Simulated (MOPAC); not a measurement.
**C7H9N (m-toluidine) at PM6-DH2X**

What is the adiabatic ionisation energy of C7H9N (m-toluidine) at PM6-DH2X? 

The results are computed with MOPAC 23.2.5.

**The experiment to reproduce.**

CRC Handbook of Chemistry and Physics quotes, for the gas at 298.15 K: heat of formation 13 kcal/mol.

The runs below are set against these values where they give the same quantity.

**1. The system as given**

C7H9N: 17 atoms, total charge 0, spin state singlet. SMILES: `Cc1cccc(N)c1`. All atoms were displaced at random from a relaxed shape. The run starts from this shape.

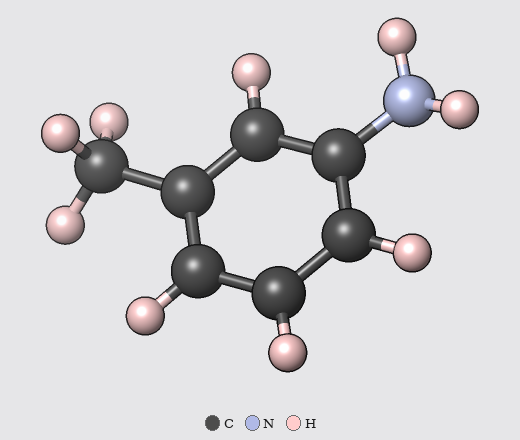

The structure, seen from a chosen angle (carbon dark grey, nitrogen light blue, hydrogen pink).

**2. A structure relaxation at PM6-DH2X**

File mol.mop:

```
cycles=300 singlet bonds mullik gnorm=0.05 ef disp pm6-dh2x aux(precision=9) threads=1
m-toluidine
Cc1cccc(N)c1
C      1.561274 +1    -1.599994 +1     1.129174 +1
C      0.781462 +1    -0.649252 +1     0.289509 +1
C      1.347834 +1    -0.056698 +1    -0.837255 +1
C      0.611312 +1     0.846629 +1    -1.594468 +1
C     -0.687520 +1     1.185592 +1    -1.207277 +1
C     -1.244176 +1     0.636597 +1    -0.069326 +1
N     -2.556717 +1     0.905373 +1     0.261364 +1
C     -0.499916 +1    -0.294594 +1     0.671709 +1
H      2.266770 +1    -2.186728 +1     0.496169 +1
H      0.895478 +1    -2.344303 +1     1.643379 +1
H      2.151004 +1    -1.087813 +1     1.888474 +1
H      2.328559 +1    -0.322445 +1    -1.145179 +1
H      1.029496 +1     1.322358 +1    -2.447420 +1
H     -1.255661 +1     1.922914 +1    -1.805090 +1
H     -2.841941 +1     0.729522 +1     1.215087 +1
H     -2.936183 +1     1.770777 +1    -0.118737 +1
H     -0.963976 +1    -0.725246 +1     1.544243 +1
```

Run with:

```sh
mopac mol.mop
```

mol.out:

```text
MOPAC v23.2.5
PM6-DH2X CALCULATION RESULTS
[...]
 *  GNORM      - EXIT WHEN GRADIENT NORM DROPS BELOW 0.050
[...]
           Empirical Formula: C7 H9 N  =    17 atoms
      MOLECULAR POINT GROUP   :   C1
[...]
 CYCLE:     1 TIME:   0.008 TIME LEFT:  2.00D  GRAD.:    84.768 HEAT:  12.41078
[...]
 CYCLE:    37 TIME:   0.008 TIME LEFT:  2.00D  GRAD.:     0.047 HEAT:  9.172296
[...]
     SCF FIELD WAS ACHIEVED
[...]
                              SUM =          9.17230 KCAL/MOL = FINAL HEAT OF FORMATION
          TOTAL ENERGY            =      -1159.22923 EV
          ELECTRONIC ENERGY       =      -5479.11099 EV
          CORE-CORE REPULSION     =       4319.88176 EV
          COSMO AREA              =        152.95 SQUARE ANGSTROMS
          COSMO VOLUME            =        145.76 CUBIC ANGSTROMS
          GRADIENT NORM           =          0.04692          =       0.01138 PER ATOM
          IONIZATION POTENTIAL    =          8.391232 EV
          HOMO LUMO ENERGIES (EV) =         -8.391  0.585
          NO. OF FILLED LEVELS    =         21
          MOLECULAR WEIGHT        =        107.1548         POINT GROUP:  C1
[...]
                             CARTESIAN COORDINATES
   1    C        1.572530036    -1.617859715     1.117932725
   2    C        0.783485232    -0.642938928     0.303656741
   3    C        1.353441532    -0.063238614    -0.842611960
   4    C        0.616865239     0.853590089    -1.595851594
   5    C       -0.678126658     1.212836726    -1.226420060
   6    C       -1.248846697     0.627978859    -0.075314038
   7    N       -2.591967983     0.914542419     0.265042675
   8    C       -0.514195638    -0.295772786     0.695816350
   9    H        2.278798086    -2.194264866     0.505535222
  10    H        0.932566620    -2.343202859     1.637362656
  11    H        2.160940509    -1.093672403     1.885524656
  12    H        2.361574047    -0.328084135    -1.144175295
  13    H        1.061724892     1.297583394    -2.487089506
[...]
              NET ATOMIC CHARGES AND DIPOLE CONTRIBUTIONS
  ATOM NO.   TYPE          CHARGE      No. of ELECS.   s-Pop       p-Pop
    1          C          -0.525531        4.5255     1.08554     3.43999
    2          C           0.252099        3.7479     1.08119     2.66671
    3          C          -0.356017        4.3560     1.10540     3.25062
    4          C           0.022463        3.9775     1.10018     2.87736
    5          C          -0.380937        4.3809     1.10228     3.27865
    6          C           0.312351        3.6876     1.07496     2.61269
    7          N          -0.519332        5.5193     1.51038     4.00895
    8          C          -0.420133        4.4201     1.10587     3.31426
    9          H           0.168536        0.8315     0.83146
   10          H           0.167775        0.8322     0.83222
   11          H           0.172362        0.8276     0.82764
   12          H           0.160947        0.8391     0.83905
[...]
 DIPOLE           X         Y         Z       TOTAL
 POINT-CHG.    -0.065     0.348     0.891     0.958
 HYBRID        -0.091     0.484     0.553     0.740
 SUM           -0.156     0.832     1.444     1.673
[...]
 * JOB ENDED NORMALLY *
[...]
```

Wall time 0.28 s (1 thread of Arm Neoverse N1, shared host).

Step by step:

```tsv
step	energy from the first frame kept (eV)	largest force (eV/Å)
0	0.0000	2.0431
2	-0.1084	0.8027
4	-0.1308	0.3023
6	-0.1355	0.2337
8	-0.1383	0.1570
10	-0.1395	0.0777
12	-0.1398	0.0907
14	-0.1400	0.0670
16	-0.1401	0.0560
18	-0.1403	0.0410
20	-0.1404	0.0160
22	-0.1404	0.0065
24	-0.1404	0.0065
26	-0.1404	0.0034
28	-0.1404	0.0024
30	-0.1404	0.0022
32	-0.1404	0.0017
34	-0.1404	0.0010
36	-0.1404	0.0011
```

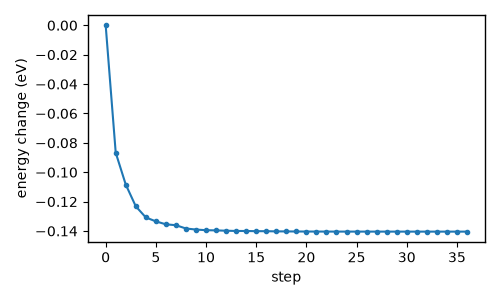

Energy along the run.

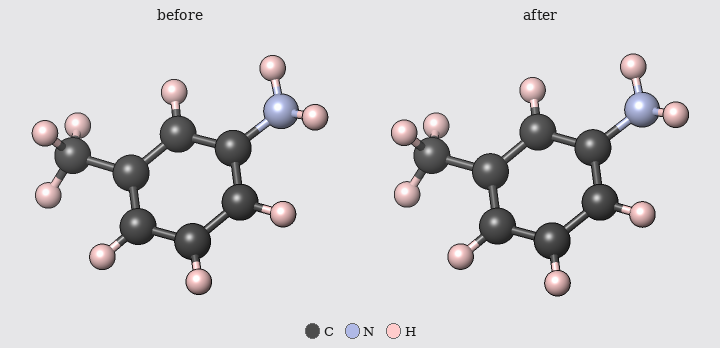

Before and after, at one scale.

After the run. Some bond lengths: C1–C2 1.495 Å, C2–C3 1.405 Å, C3–C4 1.397 Å, C4–C5 1.394 Å, C5–C6 1.412 Å, C6–N7 1.415 Å, C2–C8 1.399 Å, C6–C8 1.410 Å, C1–H9 1.098 Å, C1–H10 1.098 Å, C1–H11 1.100 Å, C3–H12 1.085 Å, C4–H13 1.091 Å, C5–H14 1.084 Å, N7–H15 1.009 Å, N7–H16 1.009 Å. Some angles: C1–C2–C3 119.9°, C1–C2–C8 119.9°, C3–C2–C8 120.2°, C2–C3–C4 119.8°, C3–C4–C5 121.1°, C4–C5–C6 119.0°, C5–C6–N7 119.7°, C5–C6–C8 120.5°, N7–C6–C8 119.7°, C2–C8–C6 119.5°.

**3. The doublet cation: a structure relaxation at PM6-DH2X**

File job.mop:

```
PM6-DH2X UHF CYCLES=300 CHARGE=1 DISP DOUBLET GNORM=0.05 AUX(PRECISION=9) THREADS=1
C7H9N

C      1.572530 1    -1.617860 1     1.117933 1
C      0.783485 1    -0.642939 1     0.303657 1
C      1.353442 1    -0.063239 1    -0.842612 1
C      0.616865 1     0.853590 1    -1.595852 1
C     -0.678127 1     1.212837 1    -1.226420 1
C     -1.248847 1     0.627979 1    -0.075314 1
N     -2.591968 1     0.914542 1     0.265043 1
C     -0.514196 1    -0.295773 1     0.695816 1
H      2.278798 1    -2.194265 1     0.505535 1
H      0.932567 1    -2.343203 1     1.637363 1
H      2.160941 1    -1.093672 1     1.885525 1
H      2.361574 1    -0.328084 1    -1.144175 1
H      1.061725 1     1.297583 1    -2.487090 1
H     -1.242944 1     1.918173 1    -1.825794 1
H     -2.865421 1     0.739307 1     1.220001 1
H     -2.976824 1     1.774931 1    -0.094353 1
H     -0.956836 1    -0.747718 1     1.576971 1
```

Run with:

```sh
mopac job.mop
```

job.out:

```text
MOPAC v23.2.5
PM6-DH2X CALCULATION RESULTS
[...]
 *  GNORM      - EXIT WHEN GRADIENT NORM DROPS BELOW 0.050
[...]
           Empirical Formula: C7 H9 N  =    17 atoms
      MOLECULAR POINT GROUP   :   C1
[...]
 CYCLE:     1 TIME:   0.016 TIME LEFT:  2.00D  GRAD.:   120.185 HEAT:  190.1647
[...]
 CYCLE:   124 TIME:   0.008 TIME LEFT:  2.00D  GRAD.:     0.045 HEAT:  181.9707
[...]
     SCF FIELD WAS ACHIEVED
[...]
                              SUM =        181.97066 KCAL/MOL = FINAL HEAT OF FORMATION
          TOTAL ENERGY            =      -1151.73565 EV
          ELECTRONIC ENERGY       =      -5458.48985 EV
          CORE-CORE REPULSION     =       4306.75420 EV
          COSMO AREA              =        152.60 SQUARE ANGSTROMS
          COSMO VOLUME            =        145.69 CUBIC ANGSTROMS
          GRADIENT NORM           =          0.04514          =       0.01095 PER ATOM
          IONIZATION POTENTIAL    =         14.283591 EV
          ALPHA SOMO LUMO (EV)    =        -14.284 -5.033
          BETA  SOMO LUMO (EV)    =        -14.427 -6.790
          NO. OF ALPHA ELECTRONS  =         21
          NO. OF BETA  ELECTRONS  =         20
          MOLECULAR WEIGHT        =        107.1548         POINT GROUP:  Cs
[...]
                             CARTESIAN COORDINATES
   1    C        1.575901938    -1.626603784     1.111766113
   2    C        0.770159273    -0.652990759     0.339993434
   3    C        1.353008077    -0.037545257    -0.822567565
   4    C        0.624171612     0.892679867    -1.589112521
   5    C       -0.669241416     1.239043083    -1.242008704
   6    C       -1.273247078     0.630530547    -0.070592749
   7    N       -2.534860903     0.958912001     0.285344398
   8    C       -0.520570932    -0.321501792     0.705611914
   9    H        1.905475003    -2.480413087     0.490425258
  10    H        1.047233714    -2.063753074     1.974349939
  11    H        2.499970316    -1.172711943     1.516908284
  12    H        2.376987258    -0.300172398    -1.110658101
  13    H        1.094968626     1.345507950    -2.473717179
[...]
              NET ATOMIC CHARGES AND DIPOLE CONTRIBUTIONS
  ATOM NO.   TYPE          CHARGE      No. of ELECS.   s-Pop       p-Pop
    1          C          -0.536604        4.5366     1.08512     3.45148
    2          C           0.219509        3.7805     1.09454     2.68595
    3          C          -0.109264        4.1093     1.14186     2.96741
    4          C          -0.075867        4.0759     1.11360     2.96226
    5          C          -0.184789        4.1848     1.12532     3.05947
    6          C           0.241980        3.7580     1.09664     2.66138
    7          N          -0.206515        5.2065     1.43026     3.77625
    8          C          -0.309645        4.3096     1.11896     3.19068
    9          H           0.204779        0.7952     0.79522
   10          H           0.194600        0.8054     0.80540
   11          H           0.205167        0.7948     0.79483
   12          H           0.193195        0.8068     0.80680
[...]
 DIPOLE           X         Y         Z       TOTAL
 POINT-CHG.    -3.182     1.267     0.328     3.441
 HYBRID        -0.688     0.172     0.202     0.738
 SUM           -3.871     1.439     0.531     4.163
[...]
                    (S**2)  =    0.968422
[...]
 * JOB ENDED NORMALLY *
[...]
```

It took 1.5 s on 1 thread of Arm Neoverse N1, shared host.

Step by step:

```tsv
step	energy from the first frame kept (eV)	largest force (eV/Å)
0	0.0000	3.0614
5	-0.3167	0.7318
10	-0.3448	0.2110
15	-0.3488	0.1002
20	-0.3502	0.0345
25	-0.3511	0.0153
30	-0.3516	0.0150
35	-0.3516	0.0253
40	-0.3519	0.0057
45	-0.3519	0.0097
50	-0.3519	0.0084
55	-0.3519	0.0136
60	-0.3521	0.0808
65	-0.3524	0.0111
70	-0.3525	0.1311
75	-0.3530	0.0816
80	-0.3535	0.0153
85	-0.3534	0.0604
90	-0.3541	0.0664
95	-0.3548	0.0185
100	-0.3551	0.0296
105	-0.3552	0.0226
110	-0.3553	0.0051
115	-0.3553	0.0014
120	-0.3553	0.0012
123	-0.3553	0.0012
```

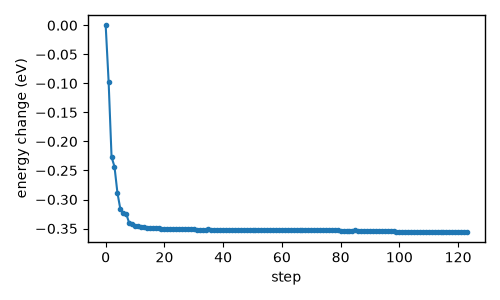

Energy along the run.

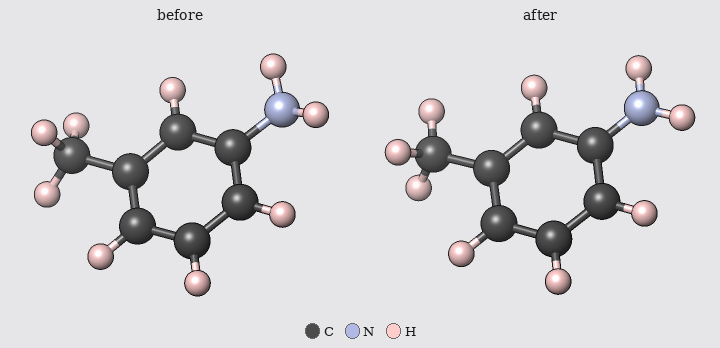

Before and after, at one scale.

After the run. Some bond lengths: C1–C2 1.481 Å, C2–C3 1.439 Å, C3–C4 1.409 Å, C4–C5 1.383 Å, C5–C6 1.452 Å, C6–N7 1.351 Å, C2–C8 1.382 Å, C6–C8 1.441 Å, C1–H9 1.106 Å, C1–H10 1.102 Å, C1–H11 1.106 Å, C3–H12 1.096 Å, C4–H13 1.100 Å, C5–H14 1.093 Å, N7–H15 1.018 Å, N7–H16 1.018 Å. Some angles: C1–C2–C3 118.8°, C1–C2–C8 121.9°, C3–C2–C8 119.3°, C2–C3–C4 120.8°, C3–C4–C5 120.8°, C4–C5–C6 119.1°, C5–C6–N7 119.9°, C5–C6–C8 119.6°, N7–C6–C8 120.4°, C2–C8–C6 120.3°.

**4. What came out**

At PM6-DH2X:

| quantity | value |
| --- | --- |
| run 1, PM6-DH2X: total energy at the end | -42.60089 Eh |
| run 1, PM6-DH2X: dipole moment | 1.67 D |
| run 1, PM6-DH2X: HOMO energy | -8.39 eV |
| run 1, PM6-DH2X: LUMO energy | 0.58 eV |
| run 1, PM6-DH2X: HOMO–LUMO gap | 8.98 eV |
| run 1, PM6-DH2X: dispersion energy | -6.36 kJ/mol |
| run 1, PM6-DH2X: heat of formation | 9.2 kcal/mol |
| doublet cation: total energy at the end | -42.32550 Eh |
| doublet cation: HOMO energy (over α and β) | -14.28 eV |
| doublet cation: LUMO energy (over α and β) | -6.79 eV |
| doublet cation: dispersion energy | -6.39 kJ/mol |
| doublet cation: heat of formation | 182.0 kcal/mol |
| doublet cation: ⟨S²⟩ | 0.968 |
| adiabatic ionisation energy (to the doublet cation, no zero-point term) | 7.493 eV |

The adiabatic ionisation energy (to the doublet cation, no zero-point term) is 7.49 eV (173 kcal/mol). The optimisation (run 1, PM6-DH2X) took 36 steps and changed the energy by -0.140 eV. The measured heat of formation at 298 K is 13.0 kcal/mol (CRC Handbook of Chemistry and Physics); the method is off by -3.9 kcal/mol. ⟨S²⟩ (doublet cation) is 0.97 where a pure doublet has 0.75: the reference is spin-contaminated. The optimisation (doublet cation) took 123 steps and changed the energy by -0.355 eV.
